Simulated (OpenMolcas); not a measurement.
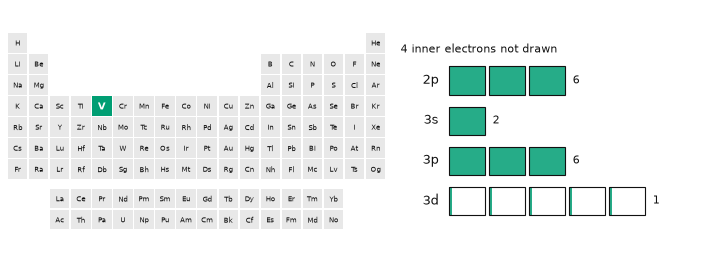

Fig. 1: Left, the place of vanadium in the periodic table; right, the outer shells of the leading configuration of the lowest level: a box for each of the 2l + 1 orbitals, shaded by the share of the shell that is filled, with the electron count at the right.

V⁴⁺: multiconfigurational calculation

V⁴⁺, among 6 point charges of −1.6 e at 1.97 Å, octahedron (Oh), whose field is part of the energies. Computed at this level: state-averaged CASSCF, active space 1 electron in the shell 3d, basis ANO-RCC-VDZP, DKH2 scalar Hamiltonian, spin-orbit coupling by RASSI with atomic mean-field integrals (OpenMolcas).

### Input
```
&GATEWAY
Coord
1

V 0.0 0.0 0.0
Basis=ANO-RCC-VDZP
Group=XYZ
NoMove
AngMom=0.0 0.0 0.0
AMFI
XField
3 Angstrom 0
1.970000 0.000000 0.000000 -1.600000
0.000000 1.970000 0.000000 -1.600000
0.000000 0.000000 1.970000 -1.600000
&SEWARD
&RASSCF
FileOrb=start.orb
Symmetry=1
Spin=2
nActEl=1 0 0
Inactive=3 6
Ras2=5 0
CIRoot=5 5 1
SDav=5
CIMx=300
Iter=120 100
PrWF=0.3
OrbListing=Nothing
MaxOrb=0
>>> COPY $Project.JobIph JOB001
&RASSI
NrOfJobIphs=1 5
1 2 3 4 5
IphNames
JOB001
EJob
SpinOrbit
DIPRint=1.0
SOCoupling=1000.0
Subsets=2
Property=9
'ANGMOM' 1 'ANGMOM' 2 'ANGMOM' 3 'MLTPL  1' 1 'MLTPL  1' 2 'MLTPL  1' 3
'AMFI' 1 'AMFI' 2 'AMFI' 3
SOProperty=3
'ANGMOM' 1 'ANGMOM' 2 'ANGMOM' 3
```

The file start.orb holds starting orbitals from an earlier step. A driver script formed the levels outside the program, from RASSI's spin-orbit matrix and the active-space energies, averaged over the components of each term or state.

Hardware: 1 CPU thread, shared host.

### Output (extracts)
```
--- SEWARD ---
Basis set label: V.ANO-RCC...5S4P2D1F.

      Electronic valence basis set:
      ------------------
      Associated Effective Charge  23.000000 au
      Associated Actual Charge     23.000000 au
      Nuclear Model: Point charge

      Shell  nPrim  nBasis  Cartesian Spherical Contaminant
         s      21       5        X
         p      15       4        X
         d      10       2                 X
         f       6       1                 X
                  Relativistic Douglas-Kroll-Hess integrals:
                    - DKH order of Hamiltonian: 2
                    - DKH order of Properties : 0
                  Atomic mean-field integrals
--- RASSCF ---
Wave function specifications:
      -----------------------------

      Number of closed shell electrons          18
      Number of electrons in active shells       1
      Max number of holes in RAS1 space          0
      Max nr of electrons in RAS3 space          0
      Number of inactive orbitals                9
      Number of active orbitals                  5
      Number of secondary orbitals              20
      Spin quantum number                      0.5
      State symmetry                             1
Orbital specifications:
      -----------------------

      Symmetry species                           1   2
                                                ag  au
      Frozen orbitals                            0   0
      Inactive orbitals                          3   6
      Active orbitals                            5   0
      RAS1 orbitals                              0   0
      RAS2 orbitals                              5   0
      RAS3 orbitals                              0   0
      Secondary orbitals                         7  13
      Deleted orbitals                           0   0
      Number of basis functions                 15  19
      Number of CSFs                             5
      Number of root(s) required                 5
      Iter CI   SX   CI       RASSCF       Energy    max ROT     max BLB   max BLB  Level Ln srch  Step   QN
          iter iter root      energy       change     param      element    value   shift minimum  type update
 Nr of preliminary CI iterations:   1
        1   1    6    0  -954.73046423    0.00E+00  -2.94E-01*   5  11 2 -5.29E-01*  0.31   0.00    SX    NO
        2   1    5    0  -955.00018455   -2.70E-01* -2.57E-02    1  10 2 -4.87E-02*  0.44   0.00    SX    NO
        3   1    4    0  -955.00233984   -2.16E-03*  3.61E-03    6  12 2  7.43E-03*  0.44   0.00    SX    NO
        4   1    4    0  -955.00239737   -5.75E-05*  5.29E-04    4  10 2  1.31E-03*  0.44   0.00    SX    NO
        5   1    4    0  -955.00239926   -1.88E-06* -9.81E-05    6   9 2  2.53E-04*  0.44   1.23    QN   YES
        6   1    3    0  -955.00239933   -7.17E-08*  4.80E-06    6   9 2  9.85E-06   0.44   1.01    QN   YES
        7   1    2    0  -955.00239933   -1.02E-10   1.23E-06    6   9 2  1.55E-06   0.44   1.22    QN   YES
      Convergence after  7 iterations
        8   1    2    0  -955.00239933   -2.73E-12   1.23E-06    6  16 2 -4.97E-08   0.44   1.22    QN   YES
      Natural orbitals and occupation numbers for root  1
      sym 1:   0.000000   1.000000   0.000000  -0.000000   0.000000
      Natural orbitals and occupation numbers for root  2
      sym 1:   0.000000   1.000000  -0.000000  -0.000000   0.000000
      Natural orbitals and occupation numbers for root  3
      sym 1:   1.000000   0.000000  -0.000000  -0.000000   0.000000
::    RASSCF root number  1 Total energy:   -955.00871292
::    RASSCF root number  2 Total energy:   -955.00871292
::    RASSCF root number  3 Total energy:   -955.00871292
::    RASSCF root number  4 Total energy:   -954.99292894
::    RASSCF root number  5 Total energy:   -954.99292894
--- RASSI ---
SPIN-FREE ENERGIES:
  (Shifted by EMIN (a.u.) =       -955.0087129212)

 SF State       Relative EMIN(au)   Rel lowest level(eV)    D:o, cm**(-1)      L_eff

     1             0.0000000000        0.0000000000              0.0000         2.0
     2             0.0000000000        0.0000000000              0.0000         2.0
     3             0.0000000000        0.0000000000              0.0000         2.0
     4             0.0157839851        0.4295041160           3464.1843         2.0
     5             0.0157839851        0.4295041160           3464.1843         2.0
     Dipole printing threshold changed to   1.00000000E+00
Eigenvalues of complex Hamiltonian:
   -----------------------------------
  (Shifted by EMIN (a.u.) =       -955.0087129212)

 SO State       Relative EMIN(au)   Rel lowest level(eV)    D:o, cm**(-1)     J-value

     1            -0.0006462037        0.0000000000              0.0000         1.0
     2            -0.0006462037        0.0000000000              0.0000         1.0
     3            -0.0006462037        0.0000000000              0.0000         1.8
     4            -0.0006462037        0.0000000000              0.0000         1.8
     5             0.0010762402        0.0468700847            378.0327         2.0
     6             0.0010762402        0.0468700847            378.0327         2.0
     7             0.0158920687        0.4500293168           3629.7312         1.2
     8             0.0158920687        0.4500293168           3629.7312         1.2
     9             0.0158920687        0.4500293168           3629.7312         2.2
    10             0.0158920687        0.4500293168           3629.7312         2.2
Weights of the five most important spin-orbit-free states for each spin-orbit state.

 SO State  Total energy (au)           Spin-free states, spin, and weights
 -------------------------------------------------------------------------------------------------------
    1        -0.000646       3 0.5  0.6623    2 0.5  0.1656    1 0.5  0.1656    5 0.5  0.0065    4 0.5  0.0000
    2        -0.000646       3 0.5  0.6623    2 0.5  0.1656    1 0.5  0.1656    5 0.5  0.0065    4 0.5  0.0000
    3        -0.000646       1 0.5  0.4967    2 0.5  0.4967    4 0.5  0.0065    3 0.5  0.0000    5 0.5  0.0000
    4        -0.000646       1 0.5  0.4967    2 0.5  0.4967    4 0.5  0.0065    3 0.5  0.0000    5 0.5  0.0000
    5         0.001076       2 0.5  0.3333    3 0.5  0.3333    1 0.5  0.3333    4 0.5  0.0000    5 0.5  0.0000
    6         0.001076       2 0.5  0.3333    3 0.5  0.3333    1 0.5  0.3333    4 0.5  0.0000    5 0.5  0.0000
    7         0.015892       5 0.5  0.9935    3 0.5  0.0044    2 0.5  0.0011    1 0.5  0.0011    4 0.5  0.0000
    8         0.015892       5 0.5  0.9935    3 0.5  0.0044    2 0.5  0.0011    1 0.5  0.0011    4 0.5  0.0000
    9         0.015892       4 0.5  0.9935    1 0.5  0.0033    2 0.5  0.0033    3 0.5  0.0000    5 0.5  0.0000
   10         0.015892       4 0.5  0.9935    1 0.5  0.0033    2 0.5  0.0033    3 0.5  0.0000    5 0.5  0.0000
 -------------------------------------------------------------------------------------------------------
```

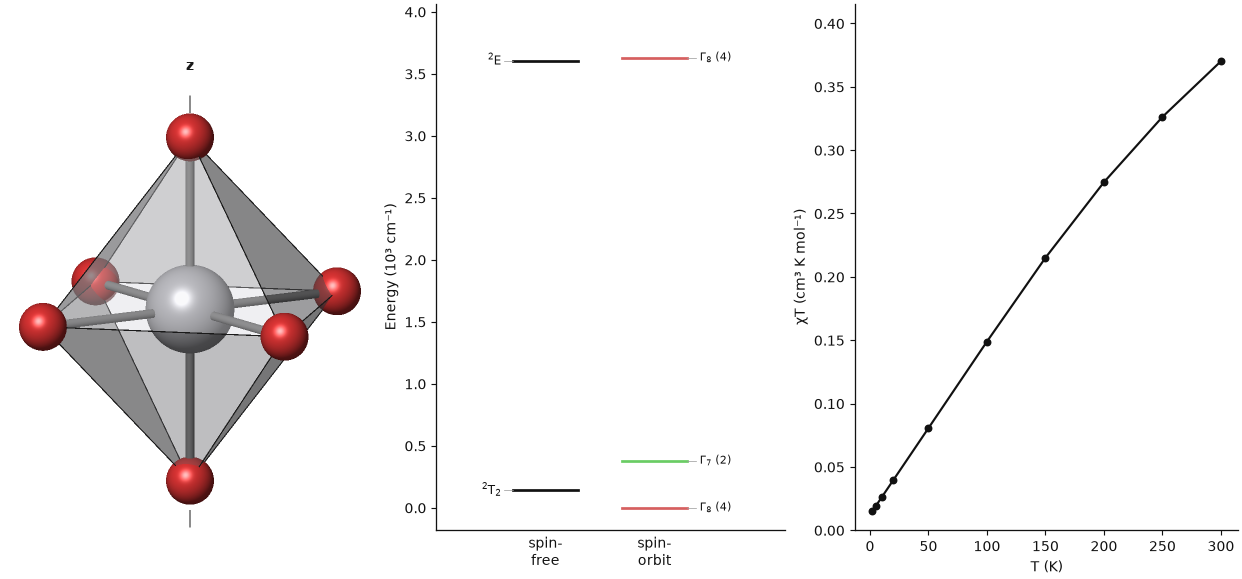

Fig. 2: V⁴⁺ (3d) among 6 point charges of −1.6 e at 1.97 Å, arranged as: octahedron (Oh), with its levels and susceptibility. Labels give the representation in O, Td, D4 or D3 as the site allows (double group for half-integer spin) where it could be assigned and, in brackets, the degeneracy; spin-free states, where drawn, share the zero of the spin-orbit levels. Powder susceptibility by Van Vleck's formula. The ground level is Γ₈, 4-fold degenerate, 100 % from states of spin multiplicity 2. The next level lies at 378 cm⁻¹ (Γ₇). The lowest spin-free state is ²T₂, from the free-ion D term; of the same spin there follows at 3,460 cm⁻¹ (²E) above it. A ligand-field fit to the spin-free states gives |10Dq| = 3,460 cm⁻¹. χT is 0.0150 cm³ K mol⁻¹ at 2 K and 0.370 at 300 K, an effective moment of 1.72 μB.

### Results in brief

```tsv
quantity	value
outcome	converged
energy of the lowest spin-free term	−955.00871 hartree
energy of the lowest spin-orbit level	−955.00936 hartree
largest spread among components of a term	0.0 cm⁻¹
wall time	3.4 s
```

### Notes

Caveats: point charges lack covalency, field too small at true ligand charges.
